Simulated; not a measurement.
# Magnetic order in a calculation of MnF₃

MnF₃, monoclinic, space group C2/c (No. 15). Collinear spins, r²SCAN+U. Red arrows stand for moments up, blue ones for moments down; the arrows' direction in space is only a way to draw them. Other atoms are drawn small. Thin lines mark a cell that repeats in the calculation.

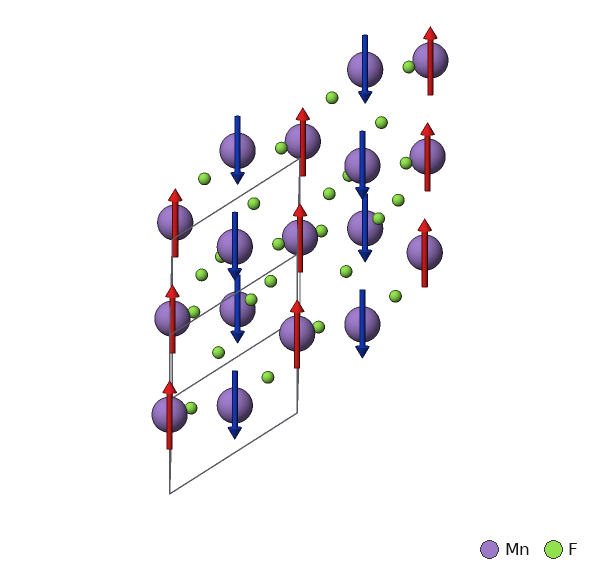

The Mn atoms carry 3.20 μB each, as the program attributes them to the atoms. Counted once each, as many moments point up as down, so the order is antiferromagnetic; the picture shows some atoms more than once. Seen from any one Mn atom, both Mn at 3.63 Å are antiparallel; all four Mn at 3.73 Å are antiparallel; both Mn at 5.04 Å are parallel. Whether this order is the lowest in energy takes runs of other orders to tell.

Measured cost: 81 s on 4 threads of AMD EPYC 7B13 (Zen 3), shared host (SCF, r2SCAN+U, spin-polarised, MnF3, 8 atoms, k-mesh 8×8×8, cutoff 500 eV).
